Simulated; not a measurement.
# Neighbours in NiPt, shell by shell

NiPt in the tetragonal space group P4/mmm, a = 2.658 Å and c = 3.530 Å. Cell and atoms were relaxed with PBEsol with D3(BJ) dispersion.

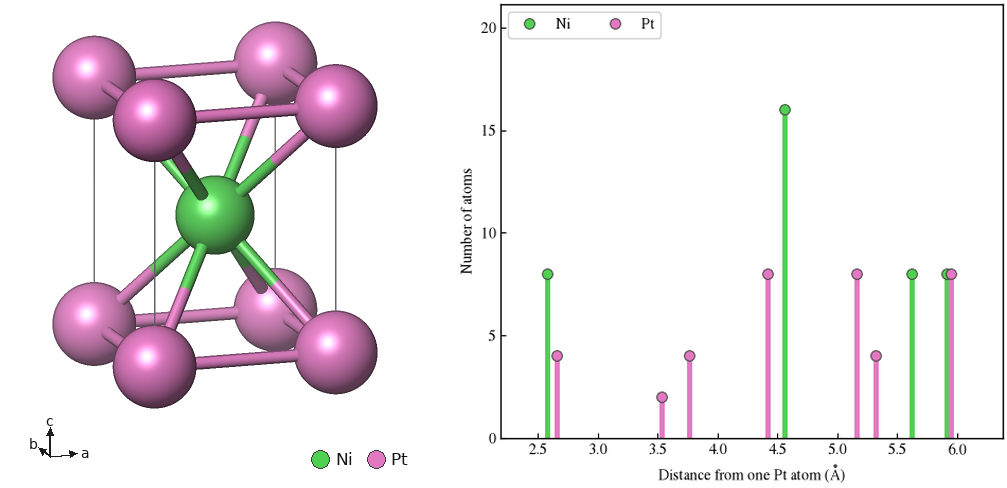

Counting outward from one Pt, the atoms come in shells: 8 Ni at 2.58 Å, 4 Pt at 2.66 Å, 2 Pt at 3.53 Å and 4 Pt at 3.76 Å. These are the distances at which a pair distribution function of the crystal peaks. The nearest other Pt atoms lie 2.66 Å away, 1.03 times as far as the first shell.

```
distance (Å)  element  atoms
       2.578       Ni      8
       2.658       Pt      4
       3.530       Pt      2
       3.759       Pt      4
       4.419       Pt      8
       4.558       Ni     16
       5.157       Pt      8
       5.316       Pt      4
       5.618       Ni      8
       5.908       Ni      8
       5.944       Pt      8
```

The run says nothing on whether this crystal structure is the stable one.

The run (cell relaxation, PBEsol+D3(BJ), spin-polarised, NiPt, 2 atoms, k-mesh 14×14×10, cutoff 420 eV) took 34 s on 4 threads of Arm Neoverse V2, shared host.
